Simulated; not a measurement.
TaN

The calculation's input:

```
crystal:
  lattice: { a: 2.938, b: 2.938, c: 2.883, alpha: 90.0, beta: 90.0, gamma: 120.0 }
  space_group: 187
  reduce_to_primitive: true
  atoms:
    - { symbol: Ta, wyckoff: "1b", position: [0.0, 0.0, 0.5] }
    - { symbol: "N", wyckoff: "1e", position: [0.6666666667, 0.3333333333, 0.0] }
hamiltonian:
  xc: pbe
  pseudopotentials: { kind: nc, source: spms }
kpoints:
  mp_grid: { grid: [10, 10, 9] }
scf:
  occupations: { method: methfessel_paxton, width: 0.1 }
output:
  forces: true
  stress: true
  eigenvalues: true
  write_density: true
  write_potential: true
  elf: true
  volumetric_format: npy
```

Launched as:

```sh
dft run input.yaml --threads 1 --pin off --max-ram 2560MiB --backend cpu --events-out ev --progress --plain --runs-dir out
```

Below, planes, directions and counts refer to the conventional cell (a = 2.94 Å, b = 2.94 Å, c = 2.88 Å, α = 90.00°, β = 90.00°, γ = 120.00°).

Space group P-6m2; computed pressure about 5 GPa in this cell.

Level of theory: Kohn-Sham DFT of a periodic cell, PBE, SPMS NC.

> What can the converged valence pseudo-density and electron localisation function tell about the bonding?

Ta–N (2.23 Å): ρ is about 0.54 e/Å³ halfway; the ELF peaks at about 0.85 in the valence shell of N, 0.6 Å from its nucleus, and is about 0.20 at the midpoint: no shared electron pair shows on this line.
Ta–Ta (2.88 Å): ρ is about 0.29 e/Å³ halfway; the ELF is about 0.25 at the midpoint: no shared electron pair shows on this line.
The ELF has a maximum of about 0.80 in the space between the atoms, on no atom or two-centre bond.

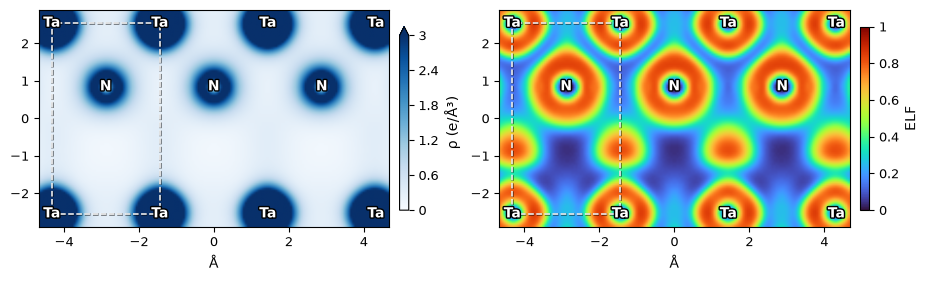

Computed valence pseudo-density and electron localisation function on the (110) plane of the conventional cell, in this order. 

Core electrons are replaced by pseudopotentials, and the valence fields are smoothed inside the atomic spheres.

Timing: the PBE single point behind this (2 atoms in its input) took 8.7 s of wall time on one thread of Arm Neoverse V2, with a peak memory of 0.32 GiB. The host was shared, so the time is rough. The program was a development build.
